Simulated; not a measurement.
# H_O (0) in a 40-atom cell of HfP2O7 (P-1)

How does the lattice of HfP2O7 (P-1) respond to H_O at charge 0, and which states lie at the filling edge? The model is a cell of 40 host atoms with 1 O taken out and 1 H put in.

Main program and level: unnamed code; plane-wave PAW DFT, PBEsol; relaxation and single points of a defect supercell.

## 1. Starting point

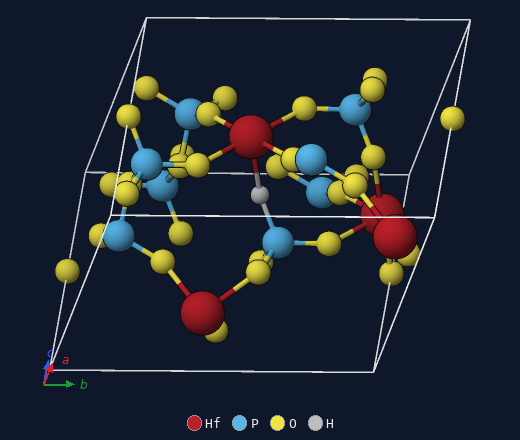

The cell as given, from a free direction (hafnium red, phosphorus blue, oxygen yellow, hydrogen light grey). Bonds to atoms that aren't drawn are left out. Some periodic images of atoms are drawn too.

The cell holds 40 atoms: 4 Hf, 8 P, 27 O and 1 H. Its edges and angles: a = 7.586 Å, b = 9.767 Å, c = 8.475 Å, α = 88.9°, β = 94.6°, γ = 70.0°. It derives from HfP2O7 (space group P-1). Nearest the centre at fractional (0.718, 0.589, 0.428): H28 at 0.00 Å, P10 at 1.52 Å, Hf3 at 2.05 Å, O29 at 2.49 Å, O34 at 2.52 Å, O38 at 2.53 Å, O22 at 2.89 Å, O20 at 2.90 Å.

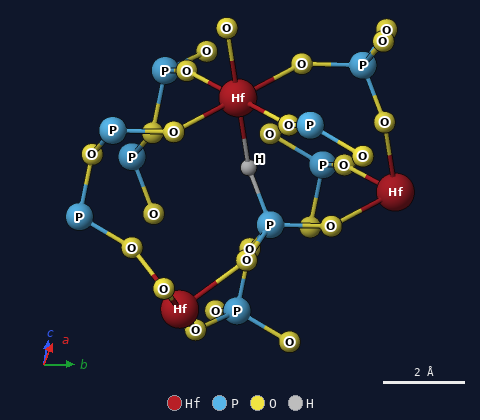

The atoms within 5 Å of the centre.

The host's dielectric constants go in as inputs: principal values (2.68, 2.81, 2.93) for the electrons alone, principal values (6.71, 7.56, 8.16) with the ions, computed on the host (DFPT, PBEsol).

The cell's shortest repeat is 7.6 Å.

The total moment is held at 1 μB.

## 2. Relaxation, PBEsol

Each atom starts 0.08 Å or so off its site in a random direction. Forces are taken at one point at (¼, ¼, ¼). The electron count is odd, so at least one spin is unpaired; this run locks the moment at 1 μB.

Input file q0_M1.relax/input.yaml:

```yaml
crystal:
  lattice:
    - [3.16128255, 6.8959812, -0.00771012]
    - [-6.95006291, 6.86223744, 0.01047908]
    - [-0.64415644, -0.4415717, 8.43847481]
  atoms:
    - { symbol: Hf, position: [0.0, 0.0, 0.0] }
    - { symbol: Hf, position: [0.5, 0.5, 0.0] }
    - { symbol: Hf, position: [0.0, 0.5, 0.5] }
    - { symbol: Hf, position: [0.5, 0.0, 0.5] }
    - { symbol: P, position: [0.31258295, 0.81985243, 0.76002307] }
    - { symbol: P, position: [0.81258295, 0.31985243, 0.76002307] }
    - { symbol: P, position: [0.43879593, 0.31262123, 0.68909511] }
    - { symbol: P, position: [0.93879593, 0.81262123, 0.68909511] }
    - { symbol: P, position: [0.06120407, 0.18737877, 0.31090489] }
    - { symbol: P, position: [0.56120407, 0.68737877, 0.31090489] }
    - { symbol: P, position: [0.18741705, 0.68014757, 0.23997693] }
    - { symbol: P, position: [0.68741705, 0.18014757, 0.23997693] }
    - { symbol: O, position: [0.24763147, 0.92428398, 0.8925161] }
    - { symbol: O, position: [0.74763147, 0.42428398, 0.8925161] }
    - { symbol: O, position: [0.41442635, 0.35951497, 0.85933864] }
    - { symbol: O, position: [0.91442635, 0.85951497, 0.85933864] }
    - { symbol: O, position: [0.39692381, 0.66168581, 0.82286454] }
    - { symbol: O, position: [0.89692381, 0.16168581, 0.82286454] }
    - { symbol: O, position: [0.46587798, 0.15213442, 0.67219019] }
    - { symbol: O, position: [0.96587798, 0.65213442, 0.67219019] }
    - { symbol: O, position: [0.44282425, 0.86204675, 0.65752868] }
    - { symbol: O, position: [0.94282425, 0.36204675, 0.65752868] }
    - { symbol: O, position: [0.12924778, 0.83488846, 0.64093449] }
    - { symbol: O, position: [0.62924778, 0.33488846, 0.64093449] }
    - { symbol: O, position: [0.28246499, 0.41086144, 0.57186251] }
    - { symbol: O, position: [0.78246499, 0.91086144, 0.57186251] }
    - { symbol: O, position: [0.21753501, 0.08913856, 0.42813749] }
    - { symbol: O, position: [0.71753501, 0.58913856, 0.42813749] }
    - { symbol: O, position: [0.37075222, 0.66511154, 0.35906551] }
    - { symbol: O, position: [0.87075222, 0.16511154, 0.35906551] }
    - { symbol: O, position: [0.05717575, 0.63795325, 0.34247132] }
    - { symbol: O, position: [0.55717575, 0.13795325, 0.34247132] }
    - { symbol: O, position: [0.03412202, 0.34786558, 0.32780981] }
    - { symbol: O, position: [0.53412202, 0.84786558, 0.32780981] }
    - { symbol: O, position: [0.10307619, 0.83831419, 0.17713546] }
    - { symbol: O, position: [0.60307619, 0.33831419, 0.17713546] }
    - { symbol: O, position: [0.08557365, 0.14048503, 0.14066136] }
    - { symbol: O, position: [0.58557365, 0.64048503, 0.14066136] }
    - { symbol: O, position: [0.25236853, 0.57571602, 0.1074839] }
    - { symbol: O, position: [0.75236853, 0.07571602, 0.1074839] }
  supercell: [1, 1, 1]
  defects: [{ substitution: { at: 27, symbol: H } }]
basis:
  ecutwfc: 420
  xc_grid: 2
hamiltonian:
  xc: pbesol
  pseudopotentials: { kind: paw, paw: { folder: soft_1 }, xc_functional: pbe }
kpoints:
  mp_grid: { grid: [1, 1, 1], shift: [0.25, 0.25, 0.25] }
magnetization:
  spin_polarized: true
  initial_magnetization: 1
  spin_locking: { lock_magnetization: hard }
scf:
  occupations: { method: fixed }
  max_iter: 80
output:
  forces: true
  charged_corrections:
    epsilon: [[2.91, -0.03, -0.03], [-0.03, 2.69, 0.04], [-0.03, 0.04, 2.81]]
    static_epsilon: [[8.12, -0.16, -0.07], [-0.16, 6.94, 0.38], [-0.07, 0.38, 7.38]]
relax:
  f_tol: 0.02
  max_steps: 80
  random_displacement: { amplitude: 0.08, seed: 969 }
checkpoint:
  write: "../q0_M1.relax.run"
  compress: false
  write_wavefunctions: true
  write_every: 100000
```

Started as:

```
> dft run input.yaml --threads 8 --pin off --max-ram 15073MiB --backend cpu --events-out ev --progress --plain --runs-dir out
```

Numbers of over 12 decimals in the logs are rounded to 6 here.

What it wrote:

```text
[... repeated set-up lines and file paths are left out, and long positions are rounded to six places ...]
Engine: dft, x86_64-unknown-linux-gnu
Pseudopotentials: kind: paw
Pseudopotential: Hf, paw, valence charge 26, recommended cutoff 420 eV (normal), soft_1/Hf.paw
Pseudopotential: P, paw, valence charge 5, recommended cutoff 420 eV (normal), soft_1/P.paw
Pseudopotential: O, paw, valence charge 6, recommended cutoff 420 eV (normal), soft_1/O.paw
Pseudopotential: H, paw, valence charge 1, recommended cutoff 420 eV (normal), soft_1/H.paw
Functional definition: PBEsol
  exchange = pbesol_x
  correlation = pbesol_c
Crystal: 40 atoms, lattice volume = 587.405 Å³
Basis set: ecut = 420 eV, 11479 PW (Γ), exchange–correlation on 108×144×120 points (8 copies of the dense FFT grid, shifted against one another)
Bands: 194, of which v1, the nominal top of the filled ones, is band 154 counted from 1 (153 counted from 0)
Symmetry: 1 space group operations
k-points: 1
Non-local potential: Hf, projectors of the file, l = 0: 3, l = 1: 2, l = 2: 2, l = 3: 3
Non-local potential: P, projectors of the file, l = 0: 2, l = 1: 2, l = 2: 1
Non-local potential: O, projectors of the file, l = 0: 2, l = 1: 2, l = 2: 1
Non-local potential: H, projectors of the file, l = 0: 2, l = 1: 1
PAW form: soft (Blöchl's): semilocal exchange-correlation on the pseudo side does not see the compensation charge
PAW frozen core: Hf, regenerated for the run's functional, and the local potential with it (the file was generated under x = pbe(κ = 0.804, μ = 0.219515), c = pbe(β = 0.066725))
PAW frozen core: P, regenerated for the run's functional, and the local potential with it (the file was generated under x = pbe(κ = 0.804, μ = 0.219515), c = pbe(β = 0.066725))
PAW frozen core: O, regenerated for the run's functional, and the local potential with it (the file was generated under x = pbe(κ = 0.804, μ = 0.219515), c = pbe(β = 0.066725))
PAW one-centre angular grid: Hf, 590 points (default); XC on 64 Gauss nodes
PAW one-centre angular grid: P, 110 points (default); XC on 64 Gauss nodes
PAW one-centre angular grid: O, 110 points (default); XC on 64 Gauss nodes
PAW one-centre angular grid: H, 110 points (default); XC on 64 Gauss nodes
Initial density: superposition of atomic densities (chi_scale 0.1, normalization cell, long waves kept (reshape's long-wave potential 0.23 eV rms))
Starting moments: Σ|m| = 1 μB on 40 of 40 sites
Initial wavefunctions: pseudopotential atomic-orbital guess
Functional: x = pbesol(κ = 0.804, μ = 0.123457), c = pbesol(β = 0.046)
SCF iter   1: F=—  HF=-83551.314407 eV  |F-HF|=—  |Δ(HF+E_count)|=         —  Δρ=6.17e-2 (↑6.17e-2 ↓5.96e-2)  dr2=1.86e2  dr2_m=1.72e-1  M=1.000 μB ∫|m|=1.036 μB  β_m=0.30  ethr=3.10e-3  ⟨swp⟩=5.0  Hψ=1477  notcnv=0  defer=66
preconditioner: auto → Resta (q_TF=auto, 2.449 Å⁻¹)  ε∞=3.3  [insulator: Δε(μ)=0.135 eV  Ē_g=16.801 eV  n_scr=138 (ndim 8)  ℏωp=25.4 eV  f_vac=0.191  ε∞_Penn≈3.3]
spin=Collinear: Resta preconditioning applied to the charge; magnetization (m = ρ↑ − ρ↓) channel mixes plain (no charge-response kernel on spin).
SCF iter   2: F=—  HF=-83515.867098 eV  |F-HF|=—  |Δ(HF+E_count)|=    3.54e1  Δρ=3.44e-2 (↑3.42e-2 ↓3.44e-2)  dr2=3.95e1  dr2_m=6.35e-2  M=1.000 μB ∫|m|=1.021 μB  β_m=0.40  ethr=3.10e-3  ⟨swp⟩=4.5  Hψ=780  notcnv=0  defer=71
SCF iter   3: F=—  HF=-83504.870549 eV  |F-HF|=—  |Δ(HF+E_count)|=    1.10e1  Δρ=1.71e-2 (↑1.71e-2 ↓1.57e-2)  dr2=6.52e0  dr2_m=7.61e-2  M=1.000 μB ∫|m|=1.042 μB  β_m=0.42  ethr=3.10e-3  ⟨swp⟩=4.5  Hψ=764  notcnv=0  defer=73
SCF iter   4: F=—  HF=-83503.436215 eV  |F-HF|=—  |Δ(HF+E_count)|=    1.43e0  Δρ=8.51e-3 (↑8.51e-3 ↓7.50e-3)  dr2=1.17e0  dr2_m=2.41e-2  M=1.000 μB ∫|m|=1.058 μB  β_m=0.65  ethr=2.12e-3  ⟨swp⟩=4.0  Hψ=706  notcnv=0  defer=74
SCF iter   5: F=—  HF=-83503.501281 eV  |F-HF|=—  |Δ(HF+E_count)|=   6.51e-2  Δρ=3.07e-3 (↑3.07e-3 ↓3.06e-3)  dr2=2.24e-1  dr2_m=1.09e-3  M=1.000 μB ∫|m|=1.068 μB  β_m=0.64  ethr=3.83e-4  ⟨swp⟩=4.0  Hψ=704  notcnv=0  defer=77
SCF iter   6: F=—  HF=-83503.476780 eV  |F-HF|=—  |Δ(HF+E_count)|=   2.45e-2  Δρ=1.57e-3 (↑1.57e-3 ↓1.35e-3)  dr2=6.03e-2  dr2_m=1.36e-3  M=1.000 μB ∫|m|=1.057 μB  β_m=0.65  ethr=7.29e-5  ⟨swp⟩=4.0  Hψ=701  notcnv=0  defer=75
SCF iter   7: F=—  HF=-83503.471773 eV  |F-HF|=—  |Δ(HF+E_count)|=   5.01e-3  Δρ=4.79e-4 (↑4.79e-4 ↓4.21e-4)  dr2=5.89e-3  dr2_m=7.94e-5  M=1.000 μB ∫|m|=1.059 μB  β_m=0.70  ethr=1.97e-5  ⟨swp⟩=4.0  Hψ=651  notcnv=0  defer=77
SCF iter   8: F=—  HF=-83503.475420 eV  |F-HF|=—  |Δ(HF+E_count)|=   3.65e-3  Δρ=2.75e-4 (↑2.75e-4 ↓2.38e-4)  dr2=1.93e-3  dr2_m=3.13e-5  M=1.000 μB ∫|m|=1.060 μB  β_m=0.74  ethr=1.92e-6  ⟨swp⟩=3.0  Hψ=715  notcnv=0  defer=77
SCF iter   9: F=—  HF=-83503.476886 eV  |F-HF|=—  |Δ(HF+E_count)|=   1.47e-3  Δρ=1.29e-4 (↑1.29e-4 ↓1.26e-4)  dr2=4.01e-4  dr2_m=2.37e-6  M=1.000 μB ∫|m|=1.060 μB  β_m=0.73  ethr=6.30e-7  ⟨swp⟩=2.5  Hψ=638  notcnv=0  defer=77
SCF iter  10: F=—  HF=-83503.477138 eV  |F-HF|=—  |Δ(HF+E_count)|=   2.52e-4  Δρ=4.19e-5 (↑4.19e-5 ↓4.13e-5)  dr2=4.33e-5  dr2_m=1.72e-7  M=1.000 μB ∫|m|=1.060 μB  β_m=0.67  ethr=1.31e-7  ⟨swp⟩=3.0  Hψ=647  notcnv=0  defer=77
SCF iter  11: F=—  HF=-83503.477155 eV  |F-HF|=—  |Δ(HF+E_count)|=   1.72e-5  Δρ=1.94e-5 (↑1.94e-5 ↓1.73e-5)  dr2=9.91e-6  dr2_m=1.28e-7  M=1.000 μB ∫|m|=1.060 μB  β_m=0.69  ethr=3.26e-9  ⟨swp⟩=5.5  Hψ=1341  notcnv=0
SCF iter  12: F=—  HF=-83503.477164 eV  |F-HF|=—  |Δ(HF+E_count)|=   8.83e-6  Δρ=1.15e-5 (↑1.15e-5 ↓1.04e-5)  dr2=3.11e-6  dr2_m=3.11e-8  M=1.000 μB ∫|m|=1.060 μB  β_m=0.79  ethr=3.23e-9  ⟨swp⟩=4.5  Hψ=1153  notcnv=0
SCF iter  13: F=-83503.477168 eV  HF=-83503.477168 eV  |F-HF|=2.09e-7  |Δ(HF+E_count)|=   3.92e-6  Δρ=5.50e-6 (↑5.50e-6 ↓5.42e-6)  dr2=8.12e-7  dr2_m=3.24e-9  M=1.000 μB ∫|m|=1.060 μB  ethr=1.01e-9  ⟨swp⟩=3.5  Hψ=1007  notcnv=0
SCF 1 converged in 13 iterations: F = -83503.477168 eV  dr2 = 8.12e-7
  greatest PAW one-centre occupation: 0.999 electrons in one spin orbital (limit 2), on the Hf atom at site 3 (counted from 0), in its partial waves of l = 0
relax step   1: F+E_penalty+E_count = -83503.47716789 eV  Δ(F+E_penalty+E_count) = +0.000e0 eV  max|allowed force component| = 7.442e0 eV/Å  Δτ_max = 0.0000 Å  (13 SCF iters, dr2 threshold 1.00e-5 eV, accepted)
[... the SCF cycles and remarks between the steps are left out from here to the last step ...]
relax step   2: F+E_penalty+E_count = -83505.77505939 eV  Δ(F+E_penalty+E_count) = -2.298e0 eV  max|allowed force component| = 4.003e0 eV/Å  Δτ_max = 0.1113 Å  (7 SCF iters, dr2 threshold 1.00e-4 eV, accepted)
[...]
SCF iter   7: F=—  HF=-83507.454656 eV  |F-HF|=—  |Δ(HF+E_count)|=   4.11e-7  Δρ=4.13e-6 (↑4.13e-6 ↓4.06e-6)  dr2=2.87e-7  dr2_m=4.81e-10  M=1.000 μB ∫|m|=1.049 μB  β_m=0.73  ethr=2.46e-10  ⟨swp⟩=3.0  Hψ=596  notcnv=0  defer=72
SCF iter   8: F=-83507.454656 eV  HF=-83507.454656 eV  |F-HF|=1.00e-8  |Δ(HF+E_count)|=   2.76e-8  Δρ=9.43e-7 (↑9.43e-7 ↓9.35e-7)  dr2=1.84e-8  dr2_m=1.36e-10  M=1.000 μB ∫|m|=1.049 μB  ethr=3.26e-11  ⟨swp⟩=3.0  Hψ=1391  notcnv=0
SCF 16 converged in 8 iterations: F = -83507.454656 eV  dr2 = 1.84e-8
relax step  16: F+E_penalty+E_count = -83507.45465578 eV  Δ(F+E_penalty+E_count) = -3.654e-4 eV  max|allowed force component| = 1.652e-2 eV/Å  Δτ_max = 0.0114 Å  (8 SCF iters, accepted)
NSCF: frozen V_eff on 1 k-points
the band table was solved once a step of the walk had ended and its energy, with any forces and stress, was formed, with the checks that follow a solve (1952 applications of the Hamiltonian). They found nothing against the state; [...]
SCF converged after 8 iterations
Stability checked in part: among states of this total moment the steps that led to this state did not find it unstable. No probe was made; neither looks for a lower state of another moment (fixed_total_moment; see scf.lower_state_search)
Magnetization: 1.0000 μB (154.0000 up, 153.0000 down)
Absolute magnetization: 1.0524 μB (∫|ρ↑−ρ↓|, with the PAW one-centre terms)
Spin contamination: 0.0028 ħ² per cell (⟨S²⟩ above its minimum at these occupations)
Per-site moments (μB) at R_I (Å): [(0.00133799, 0.834041), (0.00520728, 0.836851), (0.053276, 0.828397), [... 37 left out ...]
Free energy (F): -83507.454656 eV
Harris-Foulkes:  -83507.454656 eV  (|F-HF|=1.00e-8)
Internal energy: -83507.454656 eV  (E = F + TS)
E sigma→0 (E₀):  -83507.454656 eV
Fermi energy:    6.384831 (↑ 6.384831, ↓ 2.863250) eV
--- Per-component energies (eV) ---
  E_band       = -2362.559489
  E_kinetic    = 6832.086487
  E_local      = -55197.575125  (includes V_loc(G=0)·N_el)
  E_nonlocal   = 1951.247763
  E_hartree    = 24773.929530
  E_xc         = -3560.732516
  E_vxc        = -3976.070475  (∫ρ·V_xc dr)
  E_paw        = -38916.095321  (= ΣΔE_a)
  E_vpaw       = -1520.125799  (= ΣTr[D̂ρ^β])
  E_aug_tail   = 0.020166  (compensation charges beyond the density's cutoff)
  E_ewald      = -19396.661407
  E_core_change = 6.325767  (= ΣΔE_core)
  E_smearing   = -0.000000  (= −TS)
  E_closure    = -0.000000  (closes the sum)
  Σ components = -83507.454656   (vs F -83507.454656, Δ=0.00e0)
--- Forces (eV/Å), atoms counted from 1 ---
  atom   1  Hf    -0.01016594     0.00198752    -0.00109052
  atom   2  Hf     0.01651595    -0.00144033    -0.00647157
  atom   3  Hf     0.00692497     0.00481716     0.00209923
  atom   4  Hf    -0.01182572     0.00179683    -0.00284632
  atom   5  P      0.00158571     0.00472563     0.00166209
  atom   6  P     -0.00427758     0.00898000     0.00180613
  atom   7  P      0.00904193    -0.00610200     0.00761222
  atom   8  P     -0.00909663     0.00423932    -0.00223971
  atom   9  P     -0.00768640     0.00901225     0.00672918
  atom  10  P      0.00436204    -0.00933016     0.00548560
  atom  11  P     -0.00283004    -0.00745672    -0.00317674
  atom  12  P      0.00089327     0.00434747     0.00137191
  atom  13  O      0.00085426    -0.00016796    -0.00134801
  atom  14  O     -0.00420820    -0.00707282     0.00248215
  atom  15  O     -0.00632370     0.00155069     0.00002441
  atom  16  O      0.00490604    -0.00354835    -0.00033986
  atom  17  O      0.00250149    -0.00190116    -0.00287100
  atom  18  O     -0.00431896     0.00400863    -0.00083690
  atom  19  O     -0.00732672     0.00259057    -0.00131876
  atom  20  O      0.00861815    -0.00856696    -0.00423925
  atom  21  O      0.00394830    -0.00409386     0.00759234
  atom  22  O     -0.00048147    -0.00019714     0.00010621
  atom  23  O      0.00196695    -0.00565328     0.00324450
  atom  24  O     -0.00113491     0.00113506    -0.00140359
  atom  25  O     -0.00781829    -0.00622073    -0.00340011
  atom  26  O      0.00863982     0.00456146     0.00369935
  atom  27  O      0.00481671    -0.00086358    -0.00648844
  atom  28  H     -0.00391474    -0.00168965    -0.00223266
  atom  29  O      0.00206548     0.00780123     0.00013130
  atom  30  O     -0.00518362    -0.00138906    -0.00170366
  atom  31  O      0.00051245     0.00217456    -0.00007433
  atom  32  O     -0.00015303    -0.00261584    -0.00579097
  atom  33  O      0.00148416    -0.00294550     0.00015106
  atom  34  O     -0.00164316     0.00161956     0.00407993
  atom  35  O      0.00926389     0.00334104     0.00623622
  atom  36  O     -0.00896642     0.00292767    -0.00366900
  atom  37  O      0.00528259     0.00142727    -0.00312547
  atom  38  O      0.00377492     0.00089430    -0.00190908
  atom  39  O      0.00395823     0.00123483    -0.00026613
  atom  40  O     -0.00452499    -0.00395930     0.00229221
  max |Σ_I F_I| component: 4.14e-5 eV/Å
--- Band table (eV) ---
  k-point 0 ↑: bands = ["-57.2906", "-57.2765", "-57.2475", "-57.2161", [... 186 left out ...] "13.0916", "13.1332", "13.2369", "13.2901"]
  k-point 0 ↓: bands = ["-57.2866", "-57.2711", "-57.2148", "-57.1926", [... 186 left out ...] "13.1240", "13.1654", "13.2619", "13.3052"]
--- Relaxed structure (16 steps of the walk, 14 accepted, 0 SCFs on fresh bases) ---
  F+E_penalty+E_count = -83507.45465578 eV   max|allowed force component| = 1.652e-2 eV/Å
  atoms:
    - { symbol: Hf, position: [-0.008959, 0.002835, -0.005787] }
    - { symbol: Hf, position: [0.499895, 0.501300, 0.006832] }
    - { symbol: Hf, position: [0.025864, 0.492893, 0.498945] }
    - { symbol: Hf, position: [0.503703, -0.005011, 0.500828] }
    - { symbol: P, position: [0.318561, 0.820852, 0.767703] }
    - { symbol: P, position: [0.820789, 0.326616, 0.765255] }
    - { symbol: P, position: [0.454505, 0.310102, 0.691424] }
    - { symbol: P, position: [0.943821, 0.818503, 0.677543] }
    - { symbol: P, position: [0.059754, 0.177661, 0.315394] }
    - { symbol: P, position: [0.542125, 0.670147, 0.338370] }
    - { symbol: P, position: [0.155750, 0.681684, 0.224210] }
    - { symbol: P, position: [0.680548, 0.179553, 0.237526] }
    - { symbol: O, position: [0.247965, 0.921153, 0.902255] }
    - { symbol: O, position: [0.751715, 0.425672, 0.900978] }
    - { symbol: O, position: [0.423127, 0.357226, 0.860205] }
    - { symbol: O, position: [0.909037, 0.865043, 0.846423] }
    - { symbol: O, position: [0.403064, 0.661548, 0.826584] }
    - { symbol: O, position: [0.910566, 0.167033, 0.820597] }
    - { symbol: O, position: [0.480083, 0.150818, 0.671159] }
    - { symbol: O, position: [0.971552, 0.658010, 0.655340] }
    - { symbol: O, position: [0.452718, 0.866269, 0.673252] }
    - { symbol: O, position: [0.945993, 0.375969, 0.663820] }
    - { symbol: O, position: [0.139502, 0.838440, 0.641647] }
    - { symbol: O, position: [0.640994, 0.338108, 0.643969] }
    - { symbol: O, position: [0.302358, 0.409132, 0.569483] }
    - { symbol: O, position: [0.791710, 0.917541, 0.558062] }
    - { symbol: O, position: [0.216980, 0.080189, 0.432889] }
    - { symbol: H, position: [0.742512, 0.575535, 0.434154] }
    - { symbol: O, position: [0.318009, 0.683729, 0.353313] }
    - { symbol: O, position: [0.866649, 0.156518, 0.357947] }
    - { symbol: O, position: [0.024509, 0.628156, 0.315725] }
    - { symbol: O, position: [0.551082, 0.130999, 0.334763] }
    - { symbol: O, position: [0.032351, 0.338306, 0.336192] }
    - { symbol: O, position: [0.539268, 0.828263, 0.353999] }
    - { symbol: O, position: [0.057568, 0.838289, 0.161276] }
    - { symbol: O, position: [0.595369, 0.340681, 0.186990] }
    - { symbol: O, position: [0.086326, 0.132655, 0.144950] }
    - { symbol: O, position: [0.578582, 0.627779, 0.164948] }
    - { symbol: O, position: [0.240303, 0.578623, 0.094838] }
    - { symbol: O, position: [0.740707, 0.086618, 0.095599] }
```

It took 67 s on 8 threads of AMD EPYC 7B13 (Zen 3), shared host; peak memory 1.6 GiB; 8 min of CPU time.

[end of part 1 of 2]

[Logs are printed without paths, hosts, clocks, repeated set-up lines and the standing remarks that a program may print on its own settings, such as how far it seeks lower states.]

[Hosts, paths, dates, database ids (printed as entryN), source tags and the programs' standing remarks are cut or masked in the printed files.]

[A defect's name tells the site on which it was built; relaxed atoms can leave that site.]

[For some hosts the program warned that the k-mesh of the response run may be too coarse for force constants and the static dielectric constant; such warnings are not shown here.]
